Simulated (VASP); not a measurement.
# Atoms in NaNiO₂

NaNiO₂, monoclinic, space group C2/m (No. 12), a = 5.298 Å, b = 2.822 Å, c = 5.508 Å and β = 110.7°. This is the relaxed structure, by r²SCAN with rVV10 dispersion in VASP.

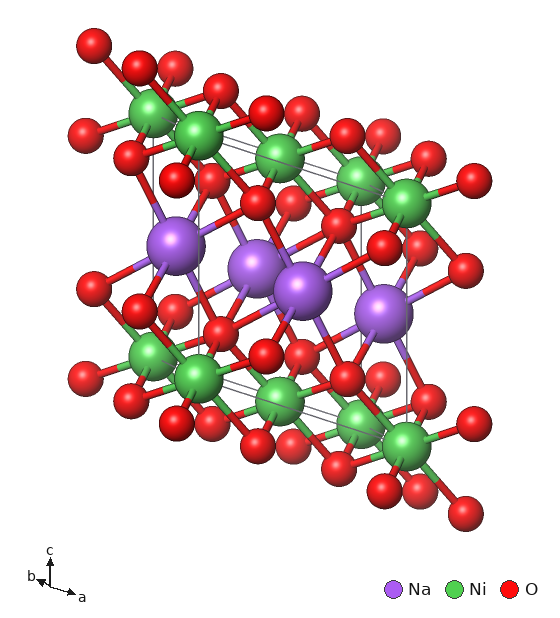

The frame is the conventional cell. Atoms beyond the cell are drawn where they complete the neighbours of those inside.

## Questions

1. How many O atoms surround each Na, and how far away?
2. How many O atoms surround each Ni, and how are they arranged?
3. And seen from O: to which atoms is it bound?

## Answers

1. Six O, 2.29–2.33 Å away.
2. Six O, at the corners of a distorted octahedron, four at 1.90 Å and two at 2.15 Å.
3. To three Na and three Ni.

The relaxed cell's volume is 3.5 % smaller than the measured one.

The run (VASP, cell relaxation, r2SCAN+rVV10, spin-polarised, NaNiO2, 4 atoms, k-mesh 9×9×4, cutoff 560 eV) took 9.5 min on 8 MPI ranks of Intel Xeon 6975P-C (Granite Rapids), shared host.
